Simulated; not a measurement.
**Single-point calculation, with input and output: GaN**

GaN (P6₃mc, 4 atoms in the cell), computed with DFT PBE, scalar-relativistic, plane waves, PAW, no spin polarisation.

The structure derives from a Materials Project entry. It belongs to a series of runs on one base structure; here: band edges sought over the zone.

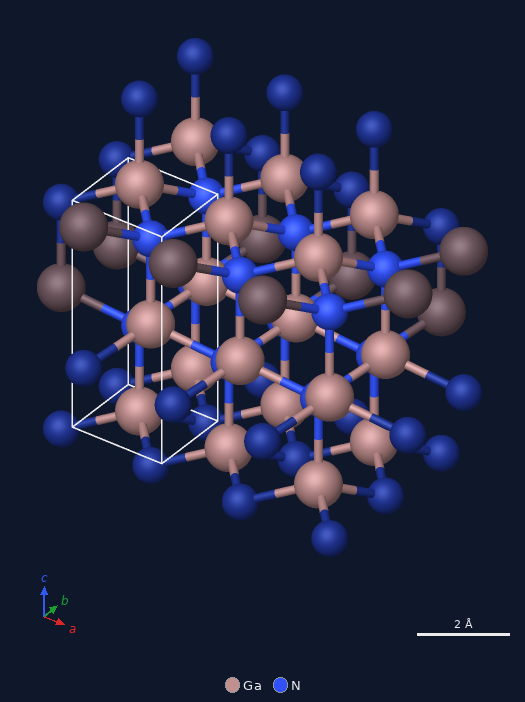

The input geometry (ball-and-stick view of the cell of the calculation, repeated 3 × 2 × 1, seen slightly off an axis; neighbours outside the cell are drawn fainter).

## Input
```yaml
crystal:
  lattice:
    - [3.2183708125, 0.0, 0.0]
    - [-1.6091854062, 2.7871908824, 0.0]
    - [0.0, 0.0, 5.2431684006]
  atoms:
    - { symbol: Ga, position: [0.6666666667, 0.3333333333, 0.4991348614] }
    - { symbol: Ga, position: [0.3333333333, 0.6666666667, 0.9991348614] }
    - { symbol: "N", position: [0.6666666667, 0.3333333333, 0.8758651386] }
    - { symbol: "N", position: [0.3333333333, 0.6666666667, 0.3758651386] }
basis:
  ecutwfc: 420
  xc_grid: 2
kpoints:
  mp_grid: { grid: [12, 12, 6] }
  band_path: { path: [VBM, CBM], npoints: 2 }
hamiltonian:
  xc: pbe
scf:
  occupations: { method: gaussian, width: 0.01 }
output:
  forces: true
  stress: true
  eigenvalues: true
```

Machine: 4 threads of Arm Neoverse V1, 24 GiB of memory available, shared host.

Launched with:
```bash
dft run input.yaml --threads 4 --pin off --max-ram 8192MiB --backend cpu --events-out ev --progress --plain --runs-dir out
```

## The program's output
```
Engine: dft, aarch64-unknown-linux-gnu
Pseudopotentials: kind: paw
Pseudopotential: Ga, paw, valence charge 13, recommended cutoff 420 eV (normal), Ga.paw
Pseudopotential: N, paw, valence charge 5, recommended cutoff 420 eV (normal), N.paw
Functional definition: PBE
  parameter kappa = 0.804
  parameter beta = 0.06672455060314922
  exchange = pbe_x(kappa = kappa, mu = beta*pi^2/3)
  correlation = pbe_c(beta = beta)
Crystal: 4 atoms, lattice volume = 47.032 Å³
Basis set: ecut = 420 eV, 941 PW (Γ), exchange–correlation on 48×48×72 points (8 copies of the dense FFT grid, shifted against one another)
Bands: 22, of which v1, the nominal top of the filled ones, is band 18 counted from 1 (17 counted from 0)
Symmetry: 12 space group operations
Space group: P63mc (ITA 186), of the structure as read, at distance tolerance 3.6e-5 Å
k-points: 76 of 864 (time reversal used)
Non-local potential: Ga, projectors of the file, l = 0: 2, l = 1: 2, l = 2: 3, l = 3: 1
Non-local potential: N, projectors of the file, l = 0: 2, l = 1: 2, l = 2: 1
PAW form: soft (Blöchl's): semilocal exchange-correlation on the pseudo side does not see the compensation charge
PAW one-centre angular grid: Ga, 590 points (default); XC on 64 Gauss nodes
PAW one-centre angular grid: N, 110 points (default); XC on 64 Gauss nodes
Initial density: superposition of atomic densities (neutral atoms: chi_scale 0, normalization atom), corrected by the library's trained network
Initial wavefunctions: pseudopotential atomic-orbital guess
Functional: x = pbe(κ = 0.804, μ = 0.2195149727645171), c = pbe(β = 0.06672455060314922)
SCF iter   1: F=—  HF=-8335.836835 eV  |F-HF|=—  |Δ(HF+E_count)|=         —  Δρ=8.80e-4  dr2=2.51e-4  ethr=1.77e-3  ⟨swp⟩=5.3  Hψ=6872  notcnv=0
preconditioner: auto → Resta (q_TF=auto, 2.609 Å⁻¹)  ε∞=4.9  [insulator: Δε(μ)=1.703 eV  Ē_g=16.379 eV  σ=0.010 eV  W_gap=1.00  n_scr=22 (ndim 8)  ℏωp=32.5 eV  f_vac=0.011  D(μ)=0.00/eV (n_scr^D=0)  ε∞_Penn≈4.9]
SCF iter   2: F=—  HF=-8335.837403 eV  |F-HF|=—  |Δ(HF+E_count)|=   5.67e-4  Δρ=3.94e-4  dr2=3.00e-5  ethr=6.97e-7  ⟨swp⟩=2.0  Hψ=3956  notcnv=0
SCF iter   3: F=—  HF=-8335.837523 eV  |F-HF|=—  |Δ(HF+E_count)|=   1.20e-4  Δρ=1.90e-4  dr2=8.01e-6  ethr=8.32e-8  ⟨swp⟩=2.0  Hψ=3040  notcnv=0
SCF iter   4: F=—  HF=-8335.837553 eV  |F-HF|=—  |Δ(HF+E_count)|=   3.01e-5  Δρ=6.07e-5  dr2=1.30e-6  ethr=2.23e-8  ⟨swp⟩=2.0  Hψ=3002  notcnv=0
SCF iter   5: F=—  HF=-8335.837556 eV  |F-HF|=—  |Δ(HF+E_count)|=   3.11e-6  Δρ=2.09e-5  dr2=1.10e-7  ethr=3.61e-9  ⟨swp⟩=2.0  Hψ=3036  notcnv=0
SCF iter   6: F=-8335.837556 eV  HF=-8335.837556 eV  |F-HF|=2.54e-9  |Δ(HF+E_count)|=   2.88e-7  Δρ=4.80e-6  dr2=9.06e-9  ethr=2.78e-10  ⟨swp⟩=5.0  Hψ=7090  notcnv=0
SCF 1 converged in 6 iterations: F = -8335.837556 eV  dr2 = 9.06e-9
  greatest PAW one-centre occupation: 0.995 electrons in one spin orbital (limit 2), on the Ga atom at site 1 (counted from 0), in its partial waves of l = 2
NSCF: frozen V_eff on 28 k-points
NSCF: frozen V_eff on 28 k-points
NSCF: frozen V_eff on 22 k-points
NSCF: frozen V_eff on 3 k-points
NSCF: frozen V_eff on 3 k-points
NSCF: frozen V_eff on 3 k-points
NSCF: frozen V_eff on 3 k-points
NSCF: frozen V_eff on 3 k-points
NSCF: frozen V_eff on 3 k-points
NSCF: frozen V_eff on 3 k-points
SCF converged after 6 iterations
Free energy (F): -8335.837556 eV
Harris-Foulkes:  -8335.837556 eV  (|F-HF|=2.54e-9)
Internal energy: -8335.837556 eV  (E = F + TS)
E sigma→0 (E₀):  -8335.837556 eV
Fermi energy:    10.116116 eV
--- Per-component energies (eV) ---
  E_band       = -24.098446
  E_kinetic    = 492.182860
  E_local      = -3949.668980  (includes V_loc(G=0)·N_el)
  E_nonlocal   = 948.674847
  E_hartree    = 1813.656641
  E_xc         = -256.803613
  E_vxc        = -267.226140  (∫ρ·V_xc dr)
  E_paw        = -4240.955728  (= ΣΔE_a)
  E_vpaw       = -875.374643  (= ΣTr[D̂ρ^β])
  E_aug_tail   = 0.000157  (compensation charges beyond the density's cutoff)
  E_ewald      = -3142.923740
  E_smearing   = -0.000000  (= −TS)
  E_closure    = -0.000000  (closes the sum)
  Σ components = -8335.837556   (vs F -8335.837556, Δ=0.00e0)
--- Forces (eV/Å), atoms counted from 1 ---
  atom   1  Ga     0.00000000    -0.00000000     0.00010857
  atom   2  Ga    -0.00000000     0.00000000     0.00010857
  atom   3  N      0.00000000    -0.00000000    -0.00012400
  atom   4  N     -0.00000000     0.00000000    -0.00012400
  max |Σ_I F_I| component: 3.09e-5 eV/Å
--- Stress (GPa, compression-positive) ---
        0.004815       0.000000       0.000000
        0.000000       0.004815      -0.000000
        0.000000       0.000000       0.004413
  P = ⅓ Tr σ = 0.0047 GPa (0.047 kbar)
--- Band table (eV; the first three rows and the last of 76) ---
  k-point 0: bands = ["-6.4724", "-5.6707", "-4.2032", "-4.1892", "-4.1892", "-4.1339", "-4.1339", "-3.9608", "-3.9608", "-3.8714", "-3.8714", "-2.6169", "2.4006", "8.2653", "8.2653", "9.2247", "9.2609", "9.2609", "10.9713", "13.3283", "18.2814", "18.9971"]
  k-point 1: bands = ["-6.3971", "-5.6949", "-4.1879", "-4.1879", "-4.1783", "-4.1398", "-4.1398", "-3.9526", "-3.9526", "-3.8754", "-3.8754", "-2.8769", "2.8721", "8.3289", "8.3289", "8.3975", "9.1914", "9.1914", "11.6776", "13.3824", "18.0911", "19.0313"]
  k-point 2: bands = ["-6.1994", "-5.7837", "-4.1823", "-4.1823", "-4.1543", "-4.1543", "-4.0783", "-3.9321", "-3.9321", "-3.8878", "-3.8878", "-3.3964", "4.0204", "6.9832", "8.5047", "8.5047", "9.0030", "9.0030", "12.6721", "13.4690", "17.6989", "18.1314"]
  k-point 75: bands = ["-5.5215", "-5.5215", "-4.0786", "-4.0786", "-4.0653", "-4.0653", "-3.9409", "-3.9409", "-3.9188", "-3.9188", "-2.1842", "-2.1842", "3.2344", "3.2344", "5.2242", "5.2242", "7.8416", "7.8416", "15.4888", "15.4888", "16.5096", "16.5096"]
```

## Results in brief

| quantity | value |
| --- | --- |
| outcome | converged |
| space group (tolerance 0.01 Å) | P6₃mc (186) |
| electrons treated | 36 |
| free energy | −8335.8376 eV |
| Fermi energy | 10.116 eV |
| gap on the k-point mesh | 1.71 eV |
| gap on the band path | 1.71 eV |
| pressure | 0.00 GPa |
| largest force (length of the vector) | under 0.001 eV/Å |
| wall time | 3.4 s (CPU time 12 s) |
| peak memory | 0.4 GiB |
